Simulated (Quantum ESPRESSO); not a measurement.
# Monolayer CdCl2: surface electronic structure

Aim: the bands that angle-resolved photoemission would see on monolayer CdCl2, and the vacuum level. Spin–orbit coupling is left out of the bands unless a step names it.

Method: DFT, PBEsol, plane waves, ultrasoft GBRV pseudopotentials, scalar-relativistic, in Quantum ESPRESSO 7.5.

## 1. Set-up

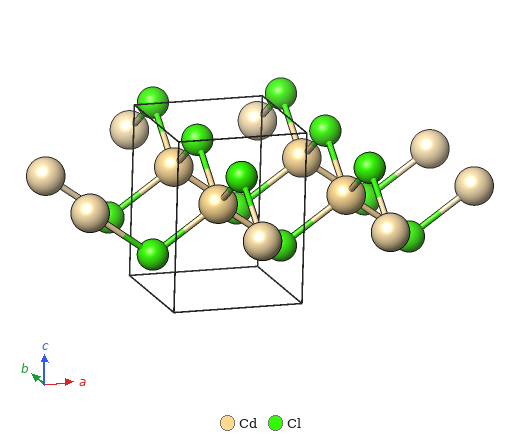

Start, viewed slightly off an axis; cadmium orange, chlorine green. 2×2×1 cells are drawn. Some periodic images of atoms are drawn too.

## 2. The crystal that the slab is cut from

The crystal itself, as given and without relaxation, is the reference for what the surface changes.

File scf.in:

```
&control
  calculation = 'scf'
  prefix = 'pes'
  outdir = './tmp'
  pseudo_dir = './pp'
  tprnfor = .true.
  tstress = .true.
/
&system
  ibrav = 0
  nat = 3
  ntyp = 2
  ecutwfc = 40.0
  ecutrho = 200.0
  occupations = 'smearing'
  nbnd = 17
  smearing = 'fd'
  degauss = 0.00147
/
&electrons
  conv_thr = 1.8e-08
  mixing_beta = 0.5
  electron_maxstep = 120
/
ATOMIC_SPECIES
Cd 112.4140 cd_pbesol_v1.uspp.F.UPF
Cl 35.4500 cl_pbesol_v1.4.uspp.F.UPF
CELL_PARAMETERS angstrom
 4.077075690 0.000000000 0.000000000
 0.000000000 4.077075690 0.000000000
 0.000000000 0.000000000 5.346555530
ATOMIC_POSITIONS crystal
Cd 0.500000000 0.500000000 0.500000000
Cl 0.500000000 0.000000000 0.768851360
Cl 0.000000000 0.500000000 0.231148640
K_POINTS automatic
6 6 4 0 0 0
```

Started as:

```console
$ OMP_NUM_THREADS=1 mpirun -n 4 pw.x -nk 4 -in scf.in > scf.out
```

The program printed:

```text
Program PWSCF v.7.5 starts

     This program is part of the open-source Quantum ESPRESSO suite
     for quantum simulation of materials; please cite
         "P. Giannozzi et al., J. Phys.:Condens. Matter 21 395502 (2009);
         "P. Giannozzi et al., J. Phys.:Condens. Matter 29 465901 (2017);
         "P. Giannozzi et al., J. Chem. Phys. 152 154105 (2020);
          URL
     in publications or presentations arising from this work. More details at

     Parallel version (MPI & OpenMP), running on       4 processor cores
     Number of MPI processes:                 4
     Threads/MPI process:                     1

     MPI processes distributed on     1 nodes
     70142 MiB available memory on the printing compute node when the environment starts

     Current dimensions of program PWSCF are:
     Max number of different atomic species (ntypx) = 10
     Max number of k-points (npk) =  40000
     Max angular momentum in pseudopotentials (lmaxx) =  4
     Message from routine setup:
     using ibrav=0 with symmetry is DISCOURAGED, use correct ibrav instead

     K-points division:     npool     =       4
     Subspace diagonalization in iterative solution of the eigenvalue problem:
     a serial algorithm will be used

     G-vector sticks info
     --------------------
     sticks:   dense  smooth     PW     G-vecs:    dense   smooth      PW
     Sum         949     749    233                28705    20525    3447

     Using Slab Decomposition

     bravais-lattice index     =            0
     lattice parameter (alat)  =       7.7046  a.u.
     unit-cell volume          =     599.7472 (a.u.)^3
     number of atoms/cell      =            3
     number of atomic types    =            2
     number of electrons       =        26.00
     number of Kohn-Sham states=           17
     kinetic-energy cutoff     =      40.0000  Ry
     charge density cutoff     =     200.0000  Ry
     scf convergence threshold =      1.8E-08
     mixing beta               =       0.5000
     number of iterations used =            8  plain     mixing
     Exchange-correlation= SLA  PW   PSX  PSC
                           (   1   4  10   8   0   0   0)

     celldm(1)=   7.704556  celldm(2)=   0.000000  celldm(3)=   0.000000
     celldm(4)=   0.000000  celldm(5)=   0.000000  celldm(6)=   0.000000

     crystal axes: (cart. coord. in units of alat)
               a(1) = (   1.000000   0.000000   0.000000 )
               a(2) = (   0.000000   1.000000   0.000000 )
               a(3) = (   0.000000   0.000000   1.311370 )

     reciprocal axes: (cart. coord. in units 2 pi/alat)
               b(1) = (  1.000000  0.000000  0.000000 )
               b(2) = (  0.000000  1.000000  0.000000 )
               b(3) = (  0.000000  0.000000  0.762561 )

     PseudoPot. # 1 for Cd read from file:
     ./pp/cd_pbesol_v1.uspp.F.UPF
     Pseudo is Ultrasoft + core correction, Zval = 12.0
     Generated by new atomic code, or converted to UPF format
     Using radial grid of  889 points,  6 beta functions with:
                l(1) =   0
                l(2) =   0
                l(3) =   1
                l(4) =   1
                l(5) =   2
                l(6) =   2
     Q(r) pseudized with  6 coefficients,  rinner =    1.000   1.000   1.000
                                                       1.000   1.000

     PseudoPot. # 2 for Cl read from file:
     ./pp/cl_pbesol_v1.4.uspp.F.UPF
     Pseudo is Ultrasoft + core correction, Zval =  7.0
     Generated by new atomic code, or converted to UPF format
     Using radial grid of  909 points,  6 beta functions with:
                l(1) =   0
                l(2) =   0
                l(3) =   1
                l(4) =   1
                l(5) =   2
                l(6) =   2
     Q(r) pseudized with  8 coefficients,  rinner =    1.300   1.300   1.300
                                                       1.300   1.300

     atomic species   valence    mass     pseudopotential
     Cd               12.00   112.41400     Cd( 1.00)
     Cl                7.00    35.45000     Cl( 1.00)

      8 Sym. Ops. (no inversion) found

   Cartesian axes

     site n.     atom                  positions (alat units)
         1        Cd     tau(   1) = (   0.5000000   0.5000000   0.6556851  )
         2        Cl     tau(   2) = (   0.5000000   0.0000000   1.0082488  )
         3        Cl     tau(   3) = (   0.0000000   0.5000000   0.3031214  )

     number of k points=    30  Fermi-Dirac smearing, width (Ry)=  0.0015
                       cart. coord. in units 2pi/alat
        k(    1) = (   0.0000000   0.0000000   0.0000000), wk =   0.0138889
        k(    2) = (   0.0000000   0.0000000   0.1906403), wk =   0.0277778
        k(    3) = (   0.0000000   0.0000000  -0.3812806), wk =   0.0138889
        k(    4) = (   0.0000000   0.1666667   0.0000000), wk =   0.0555556
        k(    5) = (   0.0000000   0.1666667   0.1906403), wk =   0.1111111
        k(    6) = (   0.0000000   0.1666667  -0.3812806), wk =   0.0555556
        k(    7) = (   0.0000000   0.3333333   0.0000000), wk =   0.0555556
        k(    8) = (   0.0000000   0.3333333   0.1906403), wk =   0.1111111
        k(    9) = (   0.0000000   0.3333333  -0.3812806), wk =   0.0555556
        k(   10) = (   0.0000000  -0.5000000   0.0000000), wk =   0.0277778
        k(   11) = (   0.0000000  -0.5000000   0.1906403), wk =   0.0555556
        k(   12) = (   0.0000000  -0.5000000  -0.3812806), wk =   0.0277778
        k(   13) = (   0.1666667   0.1666667   0.0000000), wk =   0.0555556
        k(   14) = (   0.1666667   0.1666667   0.1906403), wk =   0.1111111
        k(   15) = (   0.1666667   0.1666667  -0.3812806), wk =   0.0555556
        k(   16) = (   0.1666667   0.3333333   0.0000000), wk =   0.1111111
[...]
k(   23) = (   0.3333333   0.3333333   0.1906403), wk =   0.1111111
        k(   24) = (   0.3333333   0.3333333  -0.3812806), wk =   0.0555556
        k(   25) = (   0.3333333  -0.5000000   0.0000000), wk =   0.0555556
        k(   26) = (   0.3333333  -0.5000000   0.1906403), wk =   0.1111111
        k(   27) = (   0.3333333  -0.5000000  -0.3812806), wk =   0.0555556
        k(   28) = (  -0.5000000  -0.5000000   0.0000000), wk =   0.0138889
        k(   29) = (  -0.5000000  -0.5000000   0.1906403), wk =   0.0277778
        k(   30) = (  -0.5000000  -0.5000000  -0.3812806), wk =   0.0138889

     Dense  grid:    28705 G-vectors     FFT dimensions: (  36,  36,  45)

     Smooth grid:    20525 G-vectors     FFT dimensions: (  32,  32,  45)

     Estimated max dynamical RAM per process >      49.29 MB

[...]
ethr =  4.71E-06,  avg # of iterations =  4.1

     negative rho (up, down):  5.245E-02 0.000E+00

     total cpu time spent up to now is        3.3 secs

     total energy              =    -181.11015895 Ry
     estimated scf accuracy    <       0.00005523 Ry

     iteration #  5     ecut=    40.00 Ry     beta= 0.50
     Davidson diagonalization with overlap
     ethr =  2.12E-07,  avg # of iterations =  6.2

     negative rho (up, down):  5.246E-02 0.000E+00

     total cpu time spent up to now is        4.0 secs

     total energy              =    -181.11020475 Ry
     estimated scf accuracy    <       0.00000529 Ry

     iteration #  6     ecut=    40.00 Ry     beta= 0.50
     Davidson diagonalization with overlap
     ethr =  2.03E-08,  avg # of iterations =  4.0

     negative rho (up, down):  5.247E-02 0.000E+00

     total cpu time spent up to now is        4.6 secs

     total energy              =    -181.11020613 Ry
     estimated scf accuracy    <       0.00000073 Ry

     iteration #  7     ecut=    40.00 Ry     beta= 0.50
     Davidson diagonalization with overlap
     ethr =  2.81E-09,  avg # of iterations =  2.5

     negative rho (up, down):  5.247E-02 0.000E+00

     total cpu time spent up to now is        5.2 secs

     total energy              =    -181.11020631 Ry
     estimated scf accuracy    <       0.00000020 Ry

     iteration #  8     ecut=    40.00 Ry     beta= 0.50
     Davidson diagonalization with overlap
     ethr =  7.61E-10,  avg # of iterations =  2.0

     negative rho (up, down):  5.247E-02 0.000E+00

     total cpu time spent up to now is        5.6 secs

     End of self-consistent calculation

          k = 0.0000 0.0000 0.0000 (  2549 PWs)   bands (ev):

   -12.0798 -11.6685  -5.2610  -5.2610  -5.0242  -4.9428  -4.7958  -1.1401
    -0.0086  -0.0086   1.2297   1.3150   1.3150   4.2176   7.2477   9.4828
    10.7822

          k = 0.0000 0.0000 0.1906 (  2556 PWs)   bands (ev):

   -12.0193 -11.7282  -5.2676  -5.2676  -5.0269  -4.9689  -4.7957  -1.0379
     0.1171   0.1171   0.8513   1.1751   1.1751   4.8721   7.2978   9.7860
    10.8556

          k = 0.0000 0.0000-0.3813 (  2572 PWs)   bands (ev):

   -11.8737 -11.8729  -5.2741  -5.2741  -5.0373  -4.9866  -4.7957  -0.9093
     0.2886   0.2886   0.5095   0.9895   0.9895   5.6429   7.1303  10.9435
    10.9439

          k = 0.0000 0.1667 0.0000 (  2557 PWs)   bands (ev):

   -12.0337 -11.6764  -5.2568  -5.2399  -4.9910  -4.8892  -4.8176  -1.1969
    -0.2583   0.0847   0.9371   1.0808   1.2765   4.7707   7.6873   9.4260
    10.8432

          k = 0.0000 0.1667 0.1906 (  2563 PWs)   bands (ev):

   -11.9805 -11.7275  -5.2629  -5.2377  -4.9878  -4.9169  -4.8173  -1.2208
    -0.1404   0.1956   0.6014   1.1619   1.1918   5.1916   7.7599   9.5377
    10.7614

          k = 0.0000 0.1667-0.3813 (  2560 PWs)   bands (ev):

   -11.8571 -11.8489  -5.2689  -5.2340  -4.9827  -4.9483  -4.8169  -1.2020
    -0.2191   0.3422   0.7393   0.9889   1.0115   5.7114   7.6472   9.7650
    10.6975

          k = 0.0000 0.3333 0.0000 (  2588 PWs)   bands (ev):

   -11.9212 -11.7116  -5.2482  -5.1781  -4.9033  -4.8603  -4.7998  -1.5804
    -0.3441   0.3013   0.4186   0.6771   1.1694   5.7076   8.5499   9.0221
    10.8960

          k = 0.0000 0.3333 0.1906 (  2564 PWs)   bands (ev):

   -11.8888 -11.7395  -5.2532  -5.1582  -4.9009  -4.8596  -4.8055  -1.7705
    -0.4860   0.3687   0.4683   1.0098   1.1203   5.6580   8.6781   9.0234
    10.5259

          k = 0.0000 0.3333-0.3813 (  2552 PWs)   bands (ev):

[...]
10.2456

          k = 0.0000-0.5000 0.0000 (  2560 PWs)   bands (ev):

[...]
10.8732

          k = 0.0000-0.5000 0.1906 (  2568 PWs)   bands (ev):

[...]
10.3916

          k = 0.0000-0.5000-0.3813 (  2572 PWs)   bands (ev):

[...]
10.0359

          k = 0.1667 0.1667 0.0000 (  2555 PWs)   bands (ev):

[...]
10.6228

          k = 0.1667 0.1667 0.1906 (  2557 PWs)   bands (ev):

[...]
10.0655

          k = 0.1667 0.1667-0.3813 (  2576 PWs)   bands (ev):

[...]
9.8043

          k = 0.1667 0.3333 0.0000 (  2565 PWs)   bands (ev):

[...]
10.1958

          k = 0.1667 0.3333 0.1906 (  2568 PWs)   bands (ev):

[...]
k = 0.1667 0.3333-0.3813 (  2564 PWs)   bands (ev):

[...]
k = 0.1667-0.5000 0.0000 (  2576 PWs)   bands (ev):

[...]
k = 0.1667-0.5000 0.1906 (  2572 PWs)   bands (ev):

[...]
k = 0.1667-0.5000-0.3813 (  2572 PWs)   bands (ev):

[...]
k = 0.3333 0.3333 0.0000 (  2551 PWs)   bands (ev):

[...]
k = 0.3333 0.3333 0.1906 (  2564 PWs)   bands (ev):

[...]
10.6979

          k = 0.3333 0.3333-0.3813 (  2558 PWs)   bands (ev):

[...]
10.3615

          k = 0.3333-0.5000 0.0000 (  2554 PWs)   bands (ev):

[...]
10.8992

          k = 0.3333-0.5000 0.1906 (  2556 PWs)   bands (ev):

[...]
11.2387

          k = 0.3333-0.5000-0.3813 (  2560 PWs)   bands (ev):

   -11.7394 -11.7313  -5.1161  -4.9719  -4.9160  -4.7648  -4.7354  -2.0342
    -0.7439  -0.4057   0.2656   0.4613   0.7898   7.0082   8.9649   8.9742
    10.8794

          k =-0.5000-0.5000 0.0000 (  2572 PWs)   bands (ev):

   -11.7175 -11.7175  -5.0443  -5.0078  -4.9016  -4.7635  -4.7635  -2.3931
    -0.2197   0.0476   0.1217   0.1217   0.8592   6.8744   7.5075   7.5075
    10.6563

          k =-0.5000-0.5000 0.1906 (  2560 PWs)   bands (ev):

   -11.7170 -11.7170  -5.0496  -5.0036  -4.8842  -4.7471  -4.7471  -2.2503
    -0.5095   0.0089   0.0089   0.1136   0.7549   7.1204   8.0763   8.0763
    10.9220

          k =-0.5000-0.5000-0.3813 (  2568 PWs)   bands (ev):

   -11.7165 -11.7165  -5.0539  -4.9994  -4.8680  -4.7302  -4.7302  -2.0500
    -0.8480  -0.0988  -0.0988   0.2095   0.6212   7.3594   8.8465   8.8465
    11.2955

     the Fermi energy is     2.5797 ev

!    total energy              =    -181.11020636 Ry
     estimated scf accuracy    <          2.2E-09 Ry
     smearing contrib. (-TS)   =       0.00000000 Ry
     internal energy E=F+TS    =    -181.11020636 Ry

     The total energy is F=E-TS. E is the sum of the following terms:
     one-electron contribution =     -67.65428051 Ry
     hartree contribution      =      48.72900865 Ry
     xc contribution           =     -57.71363677 Ry
     ewald contribution        =    -104.47129773 Ry

     convergence has been achieved in   8 iterations

     negative rho (up, down):  5.247E-02 0.000E+00

     Forces acting on atoms (cartesian axes, Ry/au):

     atom    1 type  1   force =     0.00000000    0.00000000    0.00000000
     atom    2 type  2   force =     0.00000000    0.00000000   -0.00531790
     atom    3 type  2   force =     0.00000000    0.00000000    0.00531790

     Total force =     0.007521     Total SCF correction =     0.000008

     Computing stress (Cartesian axis) and pressure

     negative rho (up, down):  5.247E-02 0.000E+00
          total   stress  (Ry/bohr**3)                   (kbar)     P=       -9.54
  -0.00007210   0.00000000   0.00000000          -10.61        0.00        0.00
   0.00000000  -0.00007210   0.00000000            0.00      -10.61        0.00
   0.00000000   0.00000000  -0.00005035            0.00        0.00       -7.41

     XML data file, charge density, pseudopotentials, collected wavefunctions

     Called by init_run:

     Called by electrons:

     Called by c_bands:

     Called by *egterg:

     Called by h_psi:
                                        0.00s GPU  (     314 calls)

     General routines

     Parallel routines

=------------------------------------------------------------------------------=
   JOB DONE.
=------------------------------------------------------------------------------=
```

Wall time 6.8 s (4 MPI ranks of Arm Neoverse V1, shared host).

A gap read on the k-mesh alone can miss the band edges.

Numbers from this step:

```yaml
free_energy: -2464.1299 eV
fermi_energy: 2.580 eV
pressure: -0.954 GPa
gap_on_the_k_mesh: 2.903 eV
```

At this level the gap is 2.90 eV on the k-mesh of the self-consistent run, which can miss the band edges.

(Continued in part 2 of 8.)

[Logs are printed without paths, hosts, clocks, repeated set-up lines and the standing remarks that a program may print on its own settings, such as how far it seeks lower states.]

[Hosts, paths, dates, database ids (printed as entryN), source tags and the programs' standing remarks are cut or masked in the printed files.]

[Maps of the electrostatic potential energy from the unnamed code leave out the sawtooth potential of an applied field or a dipole correction, so their vacuum need not be flat; work functions include it.]
